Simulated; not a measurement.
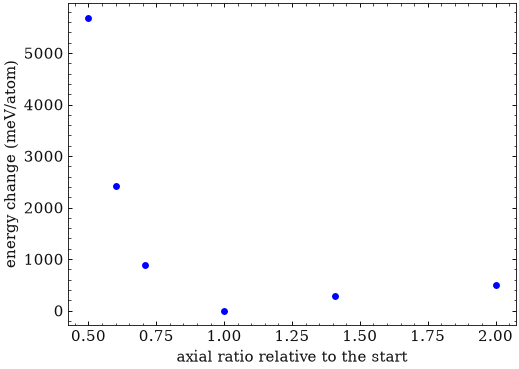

The figure shows the energy change against relative axial ratio for MnZn, space group Pm-3m (No. 221).

Starting cell:
```xyz
2
Lattice="3.0700 0.0000 0.0000 0.0000 3.0700 0.0000 0.0000 0.0000 3.0700" Properties=species:S:1:pos:R:3 pbc="T T T"
Mn    0.0000    0.0000    0.0000
Zn    1.5350    1.5350    1.5350
```

How it was computed, with an electronic-structure code: deformation of a crystal at fixed volume, lengths along the axis scaled against those across it, fractional coordinates fixed, by plane-wave density functional theory with PAW datasets, free energies less that of the undisturbed cell, pressure positive in compression; scalar-relativistic. Level: PBEsol, collinear spin.

wave cutoff 420 eV; k mesh 18×18×18; occupations Gaussian; smearing width 0.15 eV; k shift (0, 0, 0) (mesh steps); start as given; path trigonal; axis direction (0.5774, 0.5774, 0.5774) (Cartesian unit vector).

From this curve and the settings, what does the calculation give for the pressure and total moment at the same points?

The pressure goes from 113 GPa at relative axial ratio 0.50 to 4 GPa at 2.00, not monotonically, with a low of −11 GPa at 1.00, and changes sign near 0.85 and 1.62. The total moment goes from 3.040 μB/cell at relative axial ratio 0.50 to 3.124 μB/cell at 2.00, not monotonically, with a low of 2.999 μB/cell at 0.60 and a high of 3.229 μB/cell at 1.00.

```tsv
axial ratio relative to the start	pressure (GPa)	total moment (μB/cell)
0.50	113	3.040
0.60	46	2.999
0.71	10	3.064
1.00	-11	3.229
1.41	-2	3.146
2.00	4	3.124
```

Note: atoms far too close at some points of the scan; reference crystal is not relaxed; state may not be the lowest.

Time and hardware: 6 of the runs behind this (PBEsol single point; inputs of 2 atoms) needed 17 to 55 s of wall time each (median 50 s), on one thread of Arm Neoverse V2. Launch command: `dft run input.yaml --threads 1 --pin off --max-ram 2560MiB --backend cpu --events-out ev --progress --plain --runs-dir out`. The hosts were shared, so the times are rough. The program was a development build.
